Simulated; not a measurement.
# B₂FH₃Si: one molecule under many settings

Aim: run B₂FH₃Si under a spread of inputs, and see what each costs and gives.

The runs use an electronic-structure code, Gaussian basis; the settings change from run to run.

## 1. The relaxed structure

The geometry comes from an earlier relaxation with PBE0-D4 in a triple-zeta def2 set; it is a stationary point, not always the lowest conformer.

SMILES `FB1B[SiH2]1`, 7 atoms, charge 0, spin multiplicity 1.

Atoms are counted from 1 here; the program's logs count them from 0.

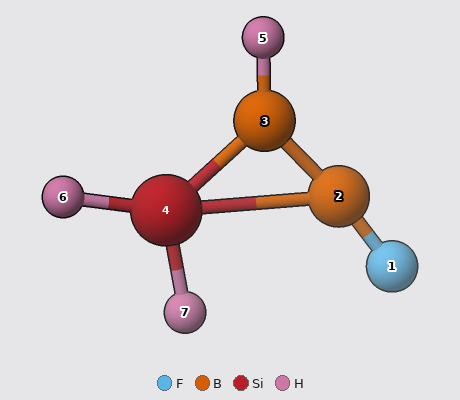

The geometry (fluorine blue, boron orange, silicon red, hydrogen pink); atoms are numbered from 1 in the order of the file.

## 2. PBE-QIDH/aug-cc-pVTZ

This run has atoms shaken by 0.03 Å, density fitting with cc-pVTZ-jkfit.

in.yaml

```yaml
crystal:
  periodic: [false, false, false]
  atoms:
    - {symbol: F, position_ang: [-0.510640, -2.411349, 0.102613]}
    - {symbol: B, position_ang: [0.262348, -1.371780, 0.116770]}
    - {symbol: B, position_ang: [1.018602, -0.130902, 0.146303]}
    - {symbol: Si, position_ang: [-0.496309, 0.944546, -0.106133]}
    - {symbol: H, position_ang: [2.223568, 0.188909, 0.347041]}
    - {symbol: H, position_ang: [-0.595047, 2.392139, -0.249123]}
    - {symbol: H, position_ang: [-1.757767, 0.286667, -0.309750]}
basis:
  gaussian: {orbitals: aug-cc-pVTZ, fitting: {mean_field: cc-pVTZ-jkfit}}
hamiltonian: {xc: {name: PBE-QIDH}}
output: {forces: true}
```

Launch:

```console
> dft run in.yaml --threads 2 --pin off --events-out ev --progress --plain --max-ram 4352MiB
```

The program printed:

```text
Functional definition: PBE-QIDH
  name "PBE-QIDH"
  cite "Brémond, Sancho-García, Pérez-Jiménez & Adamo, J. Chem. Phys. 141, 031101 (2014) doi:10.1063/1.4890314"
  cite "Perdew, Burke & Ernzerhof, Phys. Rev. Lett. 77, 3865 (1996) doi:10.1103/PhysRevLett.77.3865"
  parameter a = 3^(-1/3)
  parameter c = 1/3
  exchange = (1 - a)*pbe_x + a*exact_x
  correlation = (1 - c)*pbe_c + c*(mp2_os + mp2_ss)
448 factors; integrals over basis functions are off by at most 8.3e-1 eV
mean field evaluation 1: about -11976.4389 eV, gradient 3.5e1 eV
mean field evaluation 2: about -11976.4394 eV, gradient 3.5e1 eV
mean field evaluation 4: about -11979.6333 eV, gradient 3.4e0 eV
mean field evaluation 8: about -11979.6792 eV, gradient 1.1e-1 eV
mean field evaluation 16: about -11979.6793 eV, gradient 1.8e-5 eV
mean field -11979.67925326 eV, -440.2450924392 hartree, gradient 5.8e-6 eV, S^2 0.000000; 0 other end points of the search recorded, 0 dependent functions left out
8 core orbitals not correlated: weight in the atoms' cores, before any rotation towards them, 1.000 or more for the frozen orbitals, at most 0.000 for the correlated occupied ones
reference -11979.67927185 eV, -440.2450931221 hartree; 10, 10 occupied and 239, 239 virtual orbitals, 448 factors
second order -17.96642523 eV of doubles, -0.00000000 eV of singles
the calculation of the forces begins
Total energy: -11985.66808025 eV, -440.4651777717 hartree
Atom 0 at    -0.510640    -2.411349     0.102613 Å, force     0.613269     0.887485    -0.072741 eV/Å
Atom 1 at     0.262348    -1.371780     0.116770 Å, force    -2.206684    -3.236111     0.052617 eV/Å
Atom 2 at     1.018602    -0.130902     0.146303 Å, force     2.970255     3.069104     0.358408 eV/Å
Atom 3 at    -0.496309     0.944546    -0.106133 Å, force     1.262301    -0.508641     0.064613 eV/Å
Atom 4 at     2.223568     0.188909     0.347041 Å, force    -1.670244    -0.335089    -0.326479 eV/Å
Atom 5 at    -0.595047     2.392139    -0.249123 Å, force    -0.083638     0.402222     0.024865 eV/Å
Atom 6 at    -1.757767     0.286667    -0.309750 Å, force    -0.885260    -0.278970    -0.101283 eV/Å
Dipole moment:    -0.243002     0.063649    -0.030354 e Å
```

It took 16 s on 2 threads of Arm Neoverse V1, shared host; peak memory 0.62 GiB.

Largest force 4.286 eV/Å, dipole 1.22 D.

## 3. wB97M-V/6-31G*

This run has atoms shaken by 0.03 Å, a grid of angular degree 23, finite nuclei, high accuracy.

in.yaml

```yaml
crystal:
  periodic: [false, false, false]
  atoms:
    - {symbol: F, position_ang: [-0.624709, -2.391522, 0.013404]}
    - {symbol: B, position_ang: [0.188340, -1.407711, 0.112674]}
    - {symbol: B, position_ang: [1.020169, -0.124253, 0.202016]}
    - {symbol: Si, position_ang: [-0.451065, 0.997891, -0.121725]}
    - {symbol: H, position_ang: [2.177612, 0.184645, 0.330796]}
    - {symbol: H, position_ang: [-0.599268, 2.418647, -0.233749]}
    - {symbol: H, position_ang: [-1.815414, 0.313127, -0.315423]}
basis:
  gaussian: {orbitals: "6-31G*", final_grid: {core_spheres: 8, valence_spheres: 7, degree: 23}, nuclear_model: gaussian}
hamiltonian: {xc: {name: wB97M-V}}
accuracy: high
```

Launched as before.

The program printed:

```text
Functional definition: wB97M-V
  name "wB97M-V"
  cite "Mardirossian & Head-Gordon, J. Chem. Phys. 144, 214110 (2016) doi:10.1063/1.4952647"
  cite "Becke, J. Chem. Phys. 107, 8554 (1997) doi:10.1063/1.475007"
  cite "Vydrov & Van Voorhis, J. Chem. Phys. 133, 244103 (2010) doi:10.1063/1.3521275"
  # Of w^i u^j: cxij and so on, Table III.
  parameter omega = 0.3/bohr
  parameter cx = 0.15
  parameter cx01 = 1.007
  parameter cx10 = 0.259
  parameter css00 = 0.443
  parameter css04 = -1.437
  parameter css10 = -4.535
  parameter css20 = -3.390
  parameter css43 = 4.278
  parameter cos00 = 1.000
  parameter cos10 = 1.358
  parameter cos20 = 2.924
  parameter cos21 = -8.812
  parameter cos60 = -1.390
  parameter cos61 = 9.142
  parameter b = 6.0
  parameter c = 0.01
  gx(w, u) = 1 - cx + cx01*u + cx10*w
  gss(w, u) = css00 + css04*u^4 + css10*w + css20*w^2 + css43*w^4*u^3
  gos(w, u) = cos00 + cos10*w + (cos20 + cos21*u)*w^2 + (cos60 + cos61*u)*w^6
  exchange = spin_sum(e_x_unif_sr(omega)*gx(b97_w, b97_u_x)) + cx*exact_x_sr(omega) + exact_x_lr(omega)
  correlation = spin_sum(e_c_pw_mod_same_spin*gss(b97_w, b97_u_same))
      + integral(e_c_pw_mod_opposite_spin*gos(b97_w_opposite, b97_u_opposite)) + vv10(b, c)
1497 factors; integrals over basis functions are off by at most 3.7e-9 eV
331 factors; integrals over basis functions are off by at most 2.5e-9 eV
mean field evaluation 1: about -11990.2781 eV, gradient 2.6e1 eV
mean field evaluation 2: about -11991.1041 eV, gradient 2.1e1 eV
mean field evaluation 4: about -11991.9496 eV, gradient 1.4e0 eV
mean field evaluation 8: about -11992.0284 eV, gradient 4.0e-2 eV
mean field evaluation 16: about -11992.0284 eV, gradient 7.6e-5 eV
mean field -11992.02842798 eV, -440.6989162394 hartree, gradient 6.5e-8 eV, S^2 0.000000; 0 other end points of the search recorded, 0 dependent functions left out
reference -11992.02843157 eV, -440.6989163715 hartree; 18, 18 occupied and 52, 52 virtual orbitals, 1497 factors
Total energy: -11992.02843157 eV, -440.6989163715 hartree
```

Wall time 19 s (2 threads of Arm Neoverse V1, shared host).

## 4. BLYP/aug-cc-pVTZ

Set apart from the defaults: D3(BJ) dispersion, relativity set to none.

in.yaml

```yaml
crystal:
  periodic: [false, false, false]
  atoms:
    - {symbol: F, position_ang: [-0.561378, -2.401730, 0.045496]}
    - {symbol: B, position_ang: [0.235557, -1.409213, 0.116142]}
    - {symbol: B, position_ang: [1.048569, -0.107355, 0.170538]}
    - {symbol: Si, position_ang: [-0.460592, 0.929986, -0.140937]}
    - {symbol: H, position_ang: [2.177455, 0.211946, 0.336396]}
    - {symbol: H, position_ang: [-0.581512, 2.408020, -0.250824]}
    - {symbol: H, position_ang: [-1.796897, 0.300346, -0.322511]}
basis:
  gaussian: {orbitals: aug-cc-pVTZ}
hamiltonian: {xc: {name: BLYP}, dispersion: d3bj, pseudopotentials: {relativity: none}}
```

Launched as before.

The program printed:

```text
Functional definition: BLYP
  name "BLYP"
  cite "Becke, Phys. Rev. A 38, 3098 (1988) doi:10.1103/PhysRevA.38.3098"
  cite "Lee, Yang & Parr, Phys. Rev. B 37, 785 (1988) doi:10.1103/PhysRevB.37.785"
  parameter beta = 0.0042
  parameter a = 0.04918
  parameter b = 0.132
  parameter c = 0.2533
  parameter d = 0.349
  exchange = b88_x(beta = beta)
  correlation = lyp_c(a = a, b = b, c = c, d = d)
1202 factors; their error is unknown
mean field evaluation 1: about -11984.0449 eV, gradient 6.3e1 eV
mean field evaluation 2: about -11954.5743 eV, gradient 9.4e1 eV
mean field evaluation 4: about -11994.1386 eV, gradient 2.1e1 eV
mean field evaluation 8: about -11995.9276 eV, gradient 8.3e-2 eV
mean field evaluation 16: about -11995.9022 eV, gradient 6.4e-5 eV
mean field -11995.90224311 eV, -440.8412763197 hartree, gradient 5.9e-5 eV, S^2 0.000000; 0 other end points of the search recorded, 0 dependent functions left out
reference -11995.90265384 eV, -440.8412914136 hartree; 18, 18 occupied and 239, 239 virtual orbitals, 1202 factors
Total energy: -11996.19920044 eV, -440.8521893003 hartree
```

Wall time 4 s (2 threads of Arm Neoverse V1, shared host); peak memory 0.31 GiB.

## 5. wPBEh/6-31G*

Options: relativity set to scalar, the search for lower states set to full.

in.yaml, as its differences from that of step 4:

```diff
@@ -11,3 +11,5 @@
 basis:
-  gaussian: {orbitals: aug-cc-pVTZ}
-hamiltonian: {xc: {name: BLYP}, dispersion: d3bj, pseudopotentials: {relativity: none}}
+  gaussian: {orbitals: "6-31G*"}
+hamiltonian: {xc: {name: wPBEh}, pseudopotentials: {relativity: scalar}}
+scf: {lower_state_search: full}
+output: {forces: true}
```

Launched as before.

The program printed:

```text
Functional definition: wPBEh
  name "wPBEh"
  cite "Heyd, Scuseria & Ernzerhof, J. Chem. Phys. 118, 8207 (2003) doi:10.1063/1.1564060"
  cite "Krukau, Vydrov, Izmaylov & Scuseria, J. Chem. Phys. 125, 224106 (2006) doi:10.1063/1.2404663"
  cite "Heyd & Scuseria, J. Chem. Phys. 120, 7274 (2004) doi:10.1063/1.1668634"
  cite "Ernzerhof & Perdew, J. Chem. Phys. 109, 3313 (1998) doi:10.1063/1.476928"
  cite "Perdew, Burke & Ernzerhof, Phys. Rev. Lett. 77, 3865 (1996) doi:10.1103/PhysRevLett.77.3865"
  parent pbe
  parameter a = 0.25
  parameter omega = 0.11/bohr
  exchange = wpbe_x - a*pbe_x_sr(omega) + a*exact_x_sr(omega)
  correlation = pbe_c
669 factors; integrals over basis functions are off by at most 8.3e-4 eV
89 factors; integrals over basis functions are off by at most 3.7e-7 eV
mean field evaluation 1: about -12000.7631 eV, gradient 3.5e1 eV
mean field evaluation 2: about -12000.9449 eV, gradient 3.5e1 eV
mean field evaluation 4: about -12003.9436 eV, gradient 1.1e1 eV
mean field evaluation 8: about -12004.5357 eV, gradient 6.9e-1 eV
mean field evaluation 16: about -12004.5375 eV, gradient 5.8e-5 eV
mean field -12004.53751671 eV, -441.1586167713 hartree, gradient 5.8e-5 eV, S^2 0.000000; 0 other end points of the search recorded, 0 dependent functions left out
the calculation of the forces begins
reference -12004.53754735 eV, -441.1586178972 hartree; 18, 18 occupied and 52, 52 virtual orbitals, 669 factors
Total energy: -12004.53754735 eV, -441.1586178972 hartree
Relativity: scalar
Atom 0 at    -0.561378    -2.401730     0.045496 Å, force    -0.227865    -0.236715    -0.022908 eV/Å
Atom 1 at     0.235557    -1.409213     0.116142 Å, force     0.194508     0.085117     0.026467 eV/Å
Atom 2 at     1.048569    -0.107355     0.170538 Å, force     0.062432     0.058413     0.006267 eV/Å
Atom 3 at    -0.460592     0.929986    -0.140937 Å, force    -0.011534     0.032233    -0.003851 eV/Å
Atom 4 at     2.177455     0.211946     0.336396 Å, force     0.066815     0.011347     0.010785 eV/Å
Atom 5 at    -0.581512     2.408020    -0.250824 Å, force    -0.022418     0.051344    -0.006967 eV/Å
Atom 6 at    -1.796897     0.300346    -0.322511 Å, force    -0.061939    -0.001739    -0.009793 eV/Å
Dipole moment:    -0.196496    -0.141612    -0.023704 e Å
```

It took 1.6 s on 2 threads of Arm Neoverse V1, shared host.

Largest force 0.329 eV/Å, dipole 1.17 D.

## 6. BLYP/def2-mTZVP

Set apart from the defaults: charge -1, multiplicity 2, restricted open-shell orbitals, atoms shaken by 0.15 Å, a grid of angular degree 23.

in.yaml

```yaml
crystal:
  periodic: [false, false, false]
  atoms:
    - {symbol: F, position_ang: [-0.541853, -2.274730, -0.128715]}
    - {symbol: B, position_ang: [0.164910, -1.137362, 0.243838]}
    - {symbol: B, position_ang: [1.077411, -0.186937, 0.268833]}
    - {symbol: Si, position_ang: [-0.506663, 0.847507, -0.172622]}
    - {symbol: H, position_ang: [2.120016, 0.153462, 0.269335]}
    - {symbol: H, position_ang: [-0.809979, 2.490296, -0.400356]}
    - {symbol: H, position_ang: [-2.045293, 0.255926, -0.246578]}
basis:
  gaussian: {orbitals: def2-mTZVP, final_grid: {core_spheres: 8, valence_spheres: 7, degree: 23}}
total_charge: -1
magnetization: {spin_polarized: false, initial_magnetization: 1}
hamiltonian: {xc: {name: BLYP}}
output: {forces: true}
```

The command is unchanged.

The program printed:

```text
Functional definition: BLYP
  name "BLYP"
  cite "Becke, Phys. Rev. A 38, 3098 (1988) doi:10.1103/PhysRevA.38.3098"
  cite "Lee, Yang & Parr, Phys. Rev. B 37, 785 (1988) doi:10.1103/PhysRevB.37.785"
  parameter beta = 0.0042
  parameter a = 0.04918
  parameter b = 0.132
  parameter c = 0.2533
  parameter d = 0.349
  exchange = b88_x(beta = beta)
  correlation = lyp_c(a = a, b = b, c = c, d = d)
837 factors; their error is unknown
mean field evaluation 1: about -11977.1402 eV, gradient 8.3e1 eV
mean field evaluation 2: about -11906.2652 eV, gradient 1.6e2 eV
mean field evaluation 4: about -11984.4721 eV, gradient 4.6e1 eV
mean field evaluation 8: about -11993.8814 eV, gradient 6.6e-1 eV
mean field evaluation 16: about -11993.8739 eV, gradient 5.2e-3 eV
mean field evaluation 32: about -11993.1373 eV, gradient 7.8e0 eV
mean field -11993.87387442 eV, -440.7667351453 hartree, gradient 1.3e-5 eV, S^2 0.750000; 4 other end points of the search recorded, 0 dependent functions left out
the calculation of the forces begins
reference -11993.87424345 eV, -440.7667487067 hartree; 19, 18 occupied and 69, 70 virtual orbitals, 837 factors
Total energy: -11993.87424345 eV, -440.7667487067 hartree
Atom 0 at    -0.541853    -2.274730    -0.128715 Å, force     0.041173     1.107721     0.611782 eV/Å
Atom 1 at     0.164910    -1.137362     0.243838 Å, force    -5.260889    -9.125700    -0.596671 eV/Å
Atom 2 at     1.077411    -0.186937     0.268833 Å, force     3.381513     5.136251     0.601371 eV/Å
Atom 3 at    -0.506663     0.847507    -0.172622 Å, force    -2.681359     2.869607    -1.570330 eV/Å
Atom 4 at     2.120016     0.153462     0.269335 Å, force     2.503874     1.186836     0.098738 eV/Å
Atom 5 at    -0.809979     2.490296    -0.400356 Å, force     0.463760    -1.596301     0.579470 eV/Å
Atom 6 at    -2.045293     0.255926    -0.246578 Å, force     1.551928     0.421585     0.275641 eV/Å
Dipole moment:    -0.129689    -0.328343    -0.032129 e Å
```

Wall time 2.6 s (2 threads of Arm Neoverse V1, shared host).

Largest force 10.550 eV/Å.

(Continued in part 2 of 2.)
